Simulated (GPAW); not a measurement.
**Dielectric function and optical constants of MgTe**

Aim: the dielectric function of MgTe, and the optical constants that follow from it.

Method: DFT, PBE, plane-wave PAW (GPAW data sets), scalar-relativistic, RPA, optical limit, in GPAW 26.7.0.

### 1. Set-up

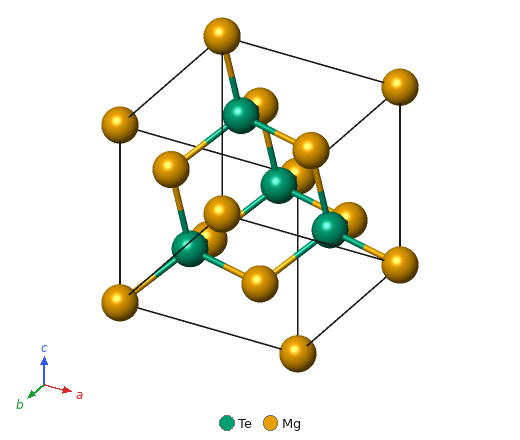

The cell as given, from a free direction (tellurium teal, magnesium orange). This picture shows the conventional cell, with its axes. Bonds to atoms that aren't drawn are left out. Some periodic images of atoms are drawn too.

Structure file:

```
Te Mg
1.0
     0.00000    3.23200    3.23200
     3.23200    0.00000    3.23200
     3.23200    3.23200    0.00000
Te Mg
1 1
Cartesian
  1.6160 1.6160 1.6160
  0.0000 0.0000 0.0000
```

### 2. Bands for the response

At the fixed density, many empty bands are solved on the mesh of the response, since the spectrum sums over them.

This step: DFT, PBE, plane-wave PAW (GPAW data sets), scalar-relativistic, bands at fixed density (GPAW 26.7.0).

Input file nscf.py:

```python
from ase.dft.bandgap import bandgap
from gpaw import GPAW, FermiDirac

calc = GPAW('gs.gpw').fixed_density(kpts={'size': (9, 9, 9), 'gamma': True}, nbands=64, convergence={'bands': 58},
                                    occupations=FermiDirac(0.001), txt='nscf.txt')
print('gap (eV)', bandgap(calc, output=None)[0])
print('direct gap (eV)', bandgap(calc, direct=True, output=None)[0])
print('top band over the Fermi level (eV)', min(calc.get_eigenvalues(kpt=k)[57] for k in range(len(calc.get_ibz_k_points()))) - calc.get_fermi_level())
calc.write('full.gpw', mode='all')
```

Run with:

```sh
OMP_NUM_THREADS=1 python nscf.py
```

Numbers of over 12 decimals in the logs are rounded to 6 here.

What it wrote:

```text
Diagonalizing LCAO Hamiltonian
Converting LCAO to pw mode
convergence criteria:
- Maximum integral of absolute [eigenst]ate change: 4e-08 eV^2 / valence electron
maximum number of iterations: 150

SCF iterations
|iter     |      energy | eigst |  dens |
|iter:   1||             | +4.06 |       |
|iter:   2||             | +2.80 |       |
|iter:   3||             | +1.74 |       |
|iter:   4||             | +0.51 |       |
|iter:   5||             | -0.45 |       |
|iter:   6||             | -1.45 |       |
|iter:   7||             | -2.34 |       |
|iter:   8||             | -3.37 |       |
|iter:   9||             | -4.22 |       |
|iter:  10||             | -5.21 |       |
|iter:  11||             | -5.97 |       |
|iter:  12||             | -6.48 |       |
|iter:  13||             | -6.90 |       |
|iter:  14||             | -7.24 |       |
|iter:  15||             | -7.51c|       |
SCF steps: 15
  __  _  _
 | _ |_)|_||  |
 |__||  | ||/\| - 26.7.0

Versions:
  Python: 3.12.14
  ASE:    3.29.0
  Numpy:  2.5.5
  Scipy:  1.18.1
  Libxc:  7.0.0

Input parameters:
  mode=PW(ecut=500.0),
  convergence={'bands': 58},
  gpts=array([24, 24, 24]),
  kpts=MonkhorstPack(size=(9, 9, 9), gamma=True),
  maxiter=150,
  nbands=64,
  occupations=Occupations(name='fermi-dirac', width=0.001, fixmagmom=False),
  parallel={},
  xc=XC(name='PBE')

--- standard output ---
gap (eV) 2.431784
direct gap (eV) 2.431784
top band over the Fermi level (eV) 37.169640
```

Wall time 83 s (1 thread of Arm Neoverse V2, shared host); peak memory 0.22 GiB.

Read-outs, printed or worked out from the files:

- gap on the k-mesh: 2.432 eV
- direct gap on the mesh: 2.432 eV

### 3. Dielectric function, RPA

Local fields let the induced charge screen the field inside the cell, which as a rule lowers ε, most along directions where the density is uneven.

This step: DFT, PBE, plane-wave PAW (GPAW data sets), scalar-relativistic, RPA, optical limit (GPAW 26.7.0).

Input file df.py:

```python
from gpaw.response.df import DielectricFunction

df = DielectricFunction('full.gpw', frequencies={'type': 'nonlinear', 'domega0': 0.03, 'omega2': 8},
                        ecut=50,
                        eta=0.15,
                        nbands=58,
                        txt='df.txt')
for direction in ['x']:
    df.get_dielectric_function(xc='RPA', direction=direction, filename=f'df_{direction}.csv')
```

Run with:

```sh
OMP_NUM_THREADS=1 python df.py
```

What it wrote:

```text
Using integrator: PointIntegrator
NonLinearFrequencyDescriptor(from 0.000 to 119.164 eV, 555 points)
Nonperiodic BCs:  [False False False]
Using integrator: PointIntegrator
NonLinearFrequencyDescriptor(from 0.000 to 119.164 eV, 555 points)
Nonperiodic BCs:  [False False False]

Calculating chi0 body with:
    Ground state adapter containing:
    Number of spins: 1
    Number of kpoints: 729
    Number of irreducible kpoints: 35
    Number of completely occupied states: 8
    Number of partially occupied states: 8

    Linear response parametrization:
    q_c: [0.0, 0.0, 0.0]
    Number of frequency points: 555
    Planewave cutoff: 50.0
    Number of bands: 58
    Number of planewaves: 59
    Broadening (eta): 0.15

Integrating chi0 body.

Symmetries of q_c:
    Direct symmetries (Uq -> q): 24
    Indirect symmetries (TUq -> q): 24
In total 48 allowed symmetries.

35 groups of equivalent kpoints. 95.198903% reduction.

Integral kind: spectral function

Calculating chi0 optical extensions with:
    Ground state adapter containing:
    Number of spins: 1
    Number of kpoints: 729
    Number of irreducible kpoints: 35
    Number of completely occupied states: 8
    Number of partially occupied states: 8

    Linear response parametrization:
    Number of frequency points: 555
    Planewave cutoff: 50.0
    Number of bands: 58
    Number of planewaves: 59
    Broadening (eta): 0.15
Integrating chi0 head and wings.

Symmetries of q_c:
    Direct symmetries (Uq -> q): 24
    Indirect symmetries (TUq -> q): 24
In total 48 allowed symmetries.

35 groups of equivalent kpoints. 95.198903% reduction.

Integral kind: spectral function wings
```

The job ended after 9.4 s (1 thread; peak memory 0.29 GiB).

Read-outs, printed or worked out from the files:

```
electronic dielectric constant ε∞, mean over x, y and z (by symmetry where fewer were run) : 4.944
main peak of Im epsilon, first axis                                                        : 4.696 eV
```

Some rows of df_x.csv (energy; Re and Im without local fields; Re and Im with them):

```text
0.000000, 5.942841, -0.000000, 4.943952, 0.000000
0.429336, 5.982091, 0.027859, 4.973993, 0.021330
0.878195, 6.112731, 0.061079, 5.074083, 0.046847
1.347938, 6.370275, 0.107626, 5.271995, 0.082960
1.840057, 6.838333, 0.192474, 5.634870, 0.150876
2.356191, 7.685290, 0.617769, 6.294348, 0.531013
2.898142, 9.130294, 1.286927, 7.370419, 1.061310
3.467895, 11.073957, 3.180986, 8.641413, 2.447414
4.067647, 12.738038, 9.151433, 9.763329, 6.247383
4.699832, 3.719169, 13.610362, 4.041446, 9.997234
5.367152, -0.649011, 8.608205, 0.012932, 6.567691
6.072622, -0.931843, 8.127143, 0.570524, 5.193993
6.819608, -3.564370, 4.765069, -1.283910, 4.810268
7.611886, -2.278555, 3.179008, -1.026750, 3.043684
8.453705, -1.999500, 2.110119, -1.000940, 2.430348
9.349861, -1.344242, 1.174058, -0.894268, 1.424901
10.305790, -0.885817, 0.849366, -0.570157, 1.077066
11.327680, -0.497709, 0.466768, -0.404739, 0.584044
12.422601, -0.093338, 0.442819, 0.028626, 0.434837
13.598673, 0.074491, 0.407976, 0.222922, 0.365877
```

Values under the direct gap are tails of Lorentzian lines. The Im ε, E ∥ x by photon energy; read off at these points:

```
photon energy (eV)  Im ε, E ∥ x
               0.0            0
               1.0       0.0549
               2.0        0.194
               3.0         1.57
               4.0         4.91
               4.7        10.00
               5.0         8.23
               6.0         4.96
               7.0         3.87
               8.0         2.61
               9.0         1.87
              10.0         1.15
              11.0        0.747
              12.0        0.536
              13.0        0.430
```

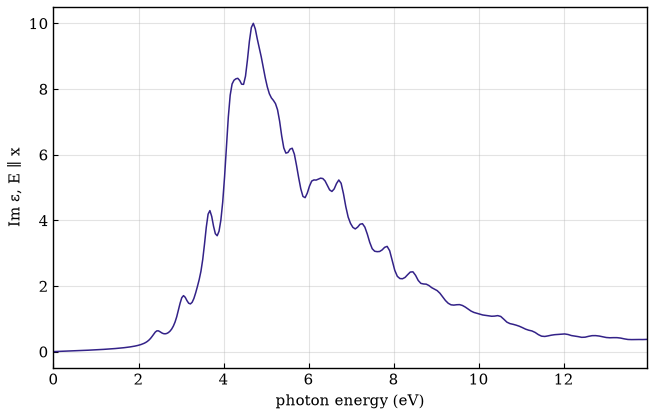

Im ε, E ∥ x against photon energy.

The Re ε, E ∥ x by photon energy:

```
photon energy (eV)  Re ε, E ∥ x
                 0         4.94
                 1         5.12
                 2         5.81
                 3         7.39
                 4         9.63
                 5         1.37
                 6        0.649
                 7        -1.15
                 8        -1.50
                 9        -1.04
                10       -0.681
                11       -0.506
                12      -0.0610
                13        0.109
```

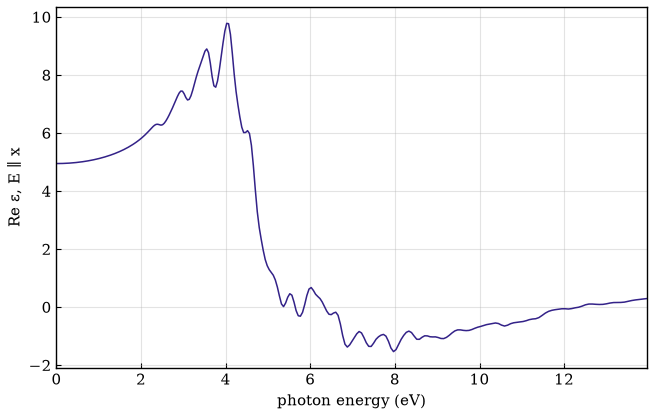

Re ε, E ∥ x against photon energy.

The reflectivity at normal incidence, E ∥ x has structure finer than the step of the table below, so its rows give means over 1 eV, whole bins alone (the curve runs from 0 to 14.0 eV). Peaks (eV: height): 4.7: 37.0, 6.9: 37.7, 7.4: 37.0, 8.0: 39.6, 9.2: 38.2, 11.4: 38.1.

The reflectivity at normal incidence, E ∥ x by photon energy; means over each step:

```
photon energy (eV)  reflectivity at normal incidence, E ∥ x (%)
                 1                                         15.0
                 2                                         17.2
                 3                                         21.6
                 4                                         29.5
                 5                                         35.5
                 6                                         31.3
                 7                                         34.9
                 8                                         34.8
                 9                                         35.8
                10                                         33.8
                11                                         36.2
                12                                         23.9
                13                                         15.0
```

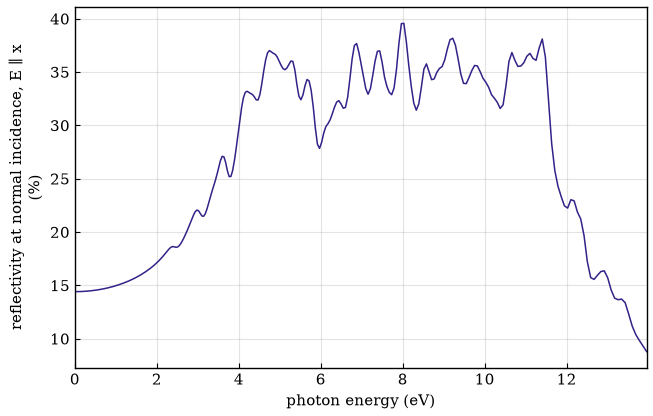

Reflectivity at normal incidence, E ∥ x, plotted against photon energy.

Table of refractive index n and extinction k by photon energy:

```
photon energy (eV)      n       k
                 0   2.22       0
                 1   2.26  0.0121
                 2   2.41  0.0402
                 3   2.73   0.287
                 4   3.20   0.767
                 5   2.20    1.87
                 6   1.68    1.47
                 7   1.20    1.61
                 8  0.868    1.50
                 9  0.742    1.26
                10  0.573    1.00
                11  0.445   0.839
                12  0.489   0.548
                13  0.526   0.409
```

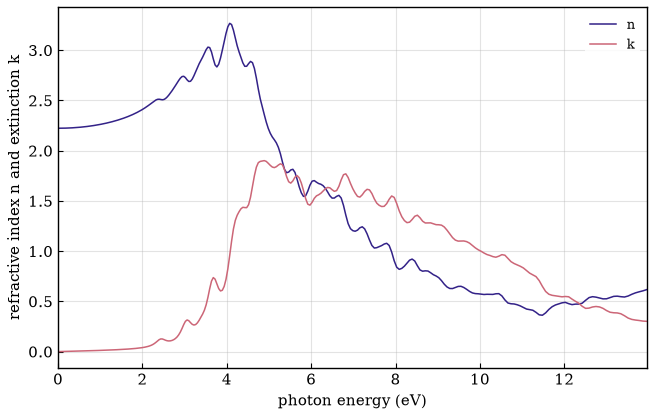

Refractive index n and extinction k, plotted against photon energy.

The loss function −Im 1/ε at q → 0, E ∥ x has structure finer than the step of the table below, so its rows give means over 0.5 eV, whole bins alone (the curve runs from 0 to 14.0 eV). Peaks (eV: height): 12.42: 2.29.

Values under the direct gap are tails of Lorentzian lines. Loss function −Im 1/ε at q → 0, E ∥ x against energy loss; means over each step:

```
energy loss (eV)  loss function −Im 1/ε at q → 0, E ∥ x
             0.5                                0.00101
             1.0                                0.00211
             1.5                                0.00347
             2.0                                0.00607
             2.5                                 0.0134
             3.0                                 0.0235
             3.5                                 0.0362
             4.0                                 0.0492
             4.5                                 0.0786
             5.0                                  0.116
             5.5                                  0.159
             6.0                                  0.197
             6.5                                  0.195
             7.0                                  0.228
             7.5                                  0.271
             8.0                                  0.311
             8.5                                  0.372
             9.0                                  0.411
             9.5                                  0.523
            10.0                                  0.641
            10.5                                  0.729
            11.0                                  0.938
            11.5                                   1.56
            12.0                                   1.91
            12.5                                   2.12
            13.0                                   2.10
            13.5                                   2.05
```

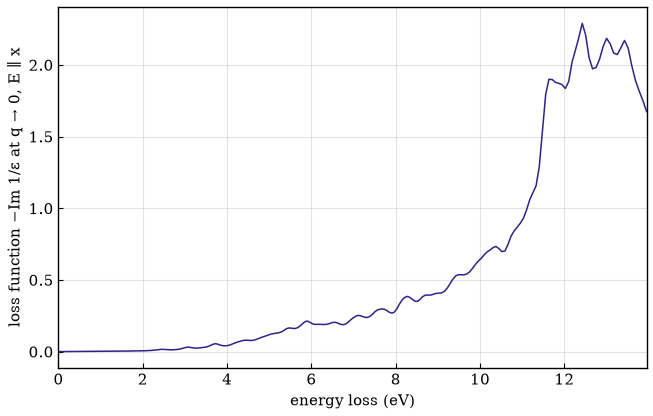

Loss function −Im 1/ε at q → 0, E ∥ x against energy loss.

At chosen wavelengths:

```
wavelength (nm)     n      k  R (%)     1/α
           1550  2.25  0.009   14.8   13 µm
            800  2.32  0.023   15.9  2.8 µm
            532  2.51  0.096   18.5  439 nm
            405  2.70  0.314   21.7  102 nm
            365  2.91  0.351   24.4   83 nm
            248  2.20  1.867   35.9   11 nm
            193  1.56  1.632   32.3  9.4 nm
```

Below the direct gap, k and the depth come from the tails of the Lorentzian lines, not from transitions.

Rows near the edge hang on the gap, which this functional as a rule makes too small, and phonon-assisted absorption is left out.

### 4. Results

```yaml
electronic_dielectric_constant_eps_infinity_mean_over_x_y_and_z_by_symmetry_where_fewer_were_run_rpa: 4.94
main_peak_of_im_epsilon_first_axis: 4.70 eV
```

What this shows: At this level (PBE, RPA) MgTe has ε∞ = 4.94 and n = 2.25 at 1550 nm, and Im ε peaks at 4.7 eV. On the mesh the gap is 2.43 eV and the least direct gap 2.43 eV. Local fields change the static value along x from 5.94 to 4.94 (-17 %). Distinct maxima of Im ε, read by a parabola through the highest points, lie at 3.67 eV (4.3), 4.70 eV (10.0) and 6.29 eV (5.3). Excitons and phonon-assisted transitions are missing; PBE gaps are as a rule too small, which pulls the onset down and ε∞ up. Spin-orbit coupling is left out although heavy atoms are present. The sum runs over mesh points, so small or evenly spaced maxima can still be ripples of the mesh.

[Machine, clock and banner lines and Python warnings are left out of the logs.]

[Logs are printed without paths, hosts, clocks, repeated set-up lines and the standing remarks that a program may print on its own settings, such as how far it seeks lower states.]

[Hosts, paths, dates, database ids (printed as entryN), source tags and the programs' standing remarks are cut or masked in the printed files.]
